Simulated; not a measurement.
TiO2

```cif
data_structure
_symmetry_space_group_name_H-M 'P 1'
_symmetry_Int_Tables_number 1
_cell_length_a 4.5491
_cell_length_b 4.5491
_cell_length_c 2.9175
_cell_angle_alpha 90.000
_cell_angle_beta 90.000
_cell_angle_gamma 90.000
_cell_volume 60.38
loop_
_atom_site_label
_atom_site_type_symbol
_atom_site_fract_x
_atom_site_fract_y
_atom_site_fract_z
_atom_site_occupancy
Ti1 Ti 0.00000 0.00000 0.00000 1
Ti2 Ti 0.50000 0.50000 0.50000 1
O1 O 0.30395 0.30395 0.00000 1
O2 O 0.19605 0.80395 0.50000 1
O3 O 0.69605 0.69605 0.00000 1
O4 O 0.80395 0.19605 0.50000 1
```

Space group P4₂/mnm; computed without spin polarisation; PAW files of the earlier set (soft_1).

All numbers below come from an electronic-structure code, DFT LDA, scalar-relativistic, plane waves, PAW.

Q: What will maps of the valence pseudo-density and electron localisation function show?

A: Ti–O (1.93 Å): the density is about 0.78 e/Å³ at the midpoint; the ELF peaks at about 0.80 in the valence shell of O, 0.6 Å from its nucleus, and is about 0.20 at the midpoint; no localised pair shows between them.
Ti–Ti (2.92 Å): the density is about 0.27 e/Å³ at the midpoint; the ELF is about 0.10 at the midpoint (no localised pair shows between them).

Q: Metal or insulator at this level of theory?

A: It is gapped, with a Kohn–Sham gap of 1.9 eV on the k-point mesh, an upper bound to the gap of this method.

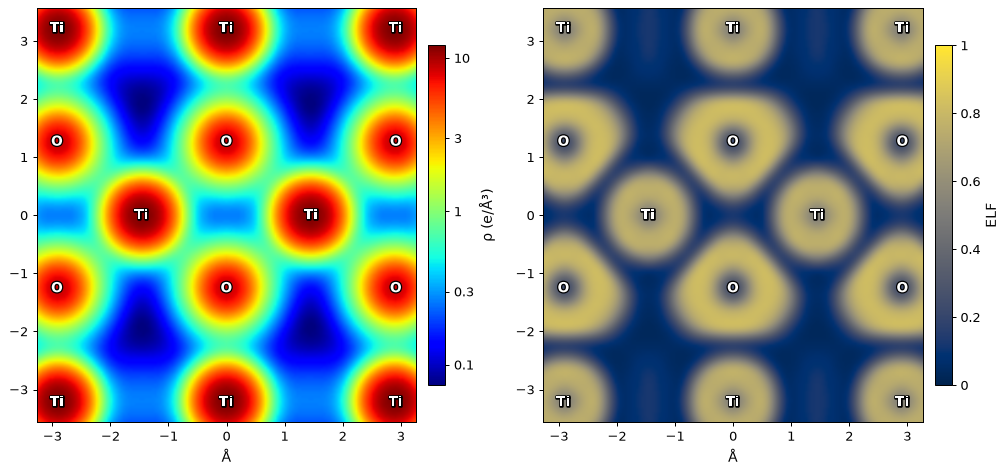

Computed valence pseudo-density and electron localisation function on the (11̄0) plane of the conventional cell, in this order. 

Core electrons are frozen (PAW), and the valence fields are smoothed inside the atomic spheres.

Time and hardware: the LDA single point behind this (6 atoms in its input) took 16 s on 2 threads of Arm Neoverse N1, with a peak memory of 0.44 GiB. Launch command: `dft run input.yaml --threads 2 --pin off --max-ram 4096MiB --backend cpu --events-out ev --progress --plain --runs-dir out`. The host was shared, and the program was a development build.
